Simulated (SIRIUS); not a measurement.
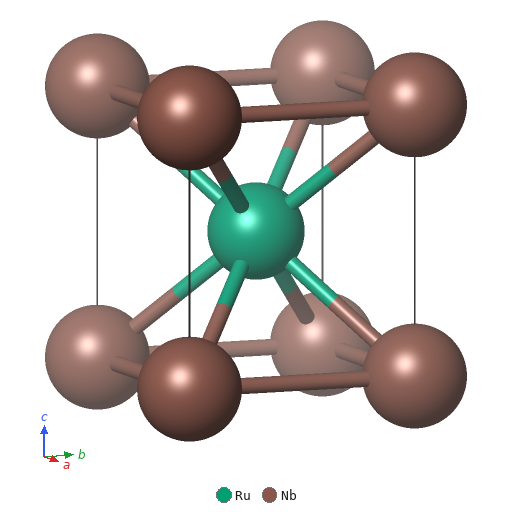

System: NbRu, space group P4/mmm (No. 123). The picture shows the conventional cell.

Starting cell:
```yaml
crystal:
  lattice:
    - [3.00000, 0.00000, 0.00000]
    - [0.00000, 3.00000, 0.00000]
    - [0.00000, 0.00000, 3.38000]
  atoms:
    - { symbol: Ru, position: [0.50000, 0.50000, 0.50000] }
    - { symbol: Nb, position: [0.00000, 0.00000, 0.00000] }
```

Method: all-electron LAPW DFT, no spin polarisation; energies at scaled volumes of the given cell, shape and fractions fixed, counted from the fit's minimum, third-order Birch-Murnaghan fit (SIRIUS 7.12.0). Level: PBE.

- k mesh: 9×9×8
- occupations: Fermi–Dirac
- smearing width: 0.05 eV
- potentials: all electron FP LAPW
- program settings: basis apw+lo standard, gk cutoff 3.56 1/bohr, pw cutoff 20 1/bohr

Predict the energy against volume. The volume takes the values 14.30, 14.60, 14.91, 15.21, 15.51, 15.82, 16.12 Å³/atom.

A third-order Birch–Murnaghan fit gives V0 = 15.98 Å³/atom, B0 = 232 GPa and B′ = 4.3. The energy falls from 156 meV/atom at volume 14.30 Å³/atom to 1 meV/atom at 16.12 Å³/atom.

```csv
volume (Å³/atom),energy (meV/atom)
14.30,156
14.60,101
14.91,59
15.21,30
15.51,10
15.82,1
16.12,1
```

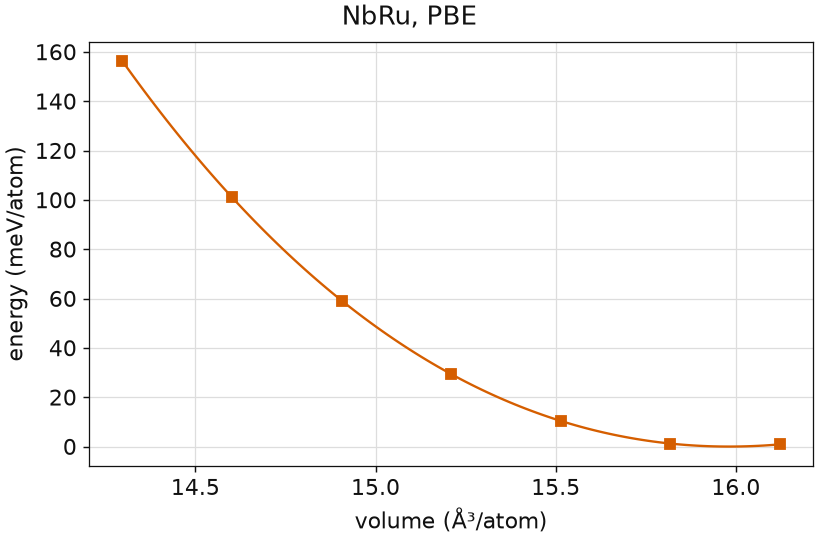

Keep in mind: shape and atomic fractions are frozen while scaling, which makes layered, chain and framework solids too stiff.

Run time: a run of the PBE equation of state behind this (2 atoms in its input) took 11 min on one thread of Arm Neoverse V1. The host was shared with other jobs, which can slow a run.
